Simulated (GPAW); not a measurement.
Consider Ge (P6_3/mmc).

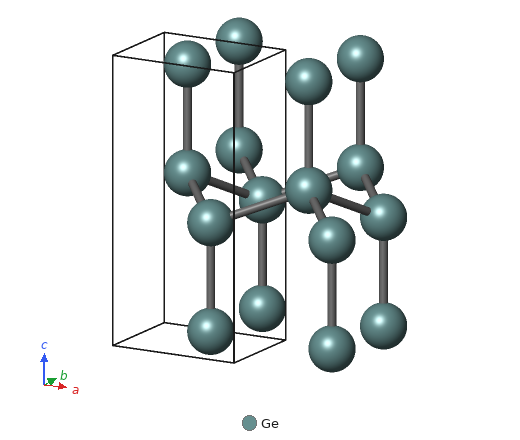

The structure (germanium teal). 2×2×1 cells are drawn.

```xyz
4
Lattice="3.9976 0.0000 0.0000 -1.9988 3.4620 0.0000 0.0000 0.0000 6.5994" Properties=species:S:1:pos:R:3 pbc="T T T"
Ge    0.0000    2.3080    6.1843
Ge    1.9988    1.1540    2.8846
Ge    0.0000    2.3080    3.7148
Ge    1.9988    1.1540    0.4151
```

Absorber: atom 1, with 3 Ge at 2.45 Å and 1 Ge at 2.47 Å (tetrahedral, site symmetry 3m). Method: GPAW, LDA, excited-electron core hole (neutral cell), 12-atom cell with 6.9 Å between holes, 4×4×4 k points, dipole transitions, Gaussian full width 1.96 eV up to 4 eV, rising linearly to 3.5 eV at 25 eV.

This is not the structure that Ge takes at ambient pressure and room temperature (diamond type); it is a model or a phase of other conditions.

Q: Predict the near-edge structure at the Ge K edge.

Main maxima up to 29 eV above the zero (height): 2.8 eV (1.60), 7.0 eV (1.18) and 25.6 eV (0.87). A K edge sees empty p states on the absorber. 

The Ge K spectrum (energy from the lowest empty level; intensity scaled to a mean of 1 over the first 20 eV; polarised curves are means over the symmetry-equivalent atoms):

```
E (eV)  isotropic  ε ⊥ c  ε ∥ c
  -2.0       0.01   0.01   0.01
  -0.5       0.35   0.33   0.39
   1.0       1.19   1.16   1.26
   2.5       1.59   1.57   1.64
   4.0       1.35   1.39   1.29
   5.5       1.13   1.14   1.10
   7.0       1.18   1.18   1.17
   8.5       1.11   1.10   1.13
  10.0       1.00   0.93   1.13
  11.5       0.93   0.94   0.91
  13.0       0.71   0.77   0.59
  14.5       0.64   0.65   0.61
  16.0       0.72   0.71   0.73
  17.5       0.76   0.76   0.77
  19.0       0.78   0.78   0.78
  20.5       0.79   0.78   0.80
  22.0       0.78   0.77   0.80
  23.5       0.81   0.81   0.82
  25.0       0.86   0.87   0.84
  26.5       0.85   0.88   0.78
  28.0       0.77   0.79   0.74
  29.5       0.67   0.66   0.70
```

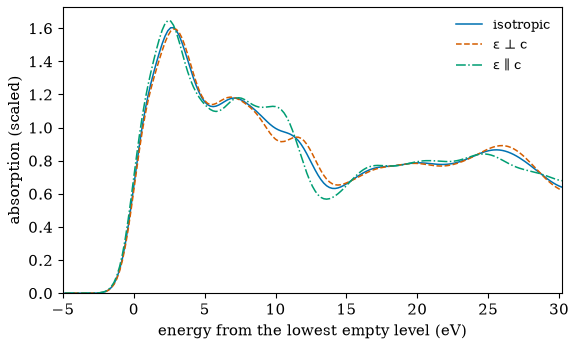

The Ge K edge.

The script folds with a Gaussian, whereas the core hole's own line is a Lorentzian, so the onset is too steep and the first peak too high. The unit cell's mesh shows no gap over 0.35 eV. That is right for a metallic compound; for a small-gap or correlated insulator it would be the fault of the functional or of the assumed magnetic order, and the hole would be screened too well. The structure is a computed Materials Project entry and may be a hypothetical form.

What the underlying runs cost (GPAW, LDA, Ge, cutoff 430 eV), all on 4 MPI ranks of Arm Neoverse V2, shared host:

| run | atoms | k-mesh | spectrum's k-mesh | empty bands | core hole | wall time |
| --- | --- | --- | --- | --- | --- | --- |
| SCF | 4 | 7×7×4 | – | – | – | 5.8 s |
| core-level spectrum | 12 | 4×4×4 | 4×4×4 | 165 | XCH | 6.1 min |

[Banner, clock and machine lines of the logs are left out without a mark of their own.]

[Logs are printed without paths, hosts, clocks, repeated set-up lines and the standing remarks that a program may print on its own settings, such as how far it seeks lower states.]

[Hosts, paths, dates, database ids (printed as entryN), source tags and the programs' standing remarks are cut or masked in the printed files.]

[Lists of maxima count a maximum above −3 eV only where it reaches 4 % of the highest in the window and stands out from its surroundings by 2 % of it (1.5 % where it reaches 55 %); shoulders and weaker maxima are passed over, and of the rest the first, up to two pre-edge ones and the few strongest are named.]
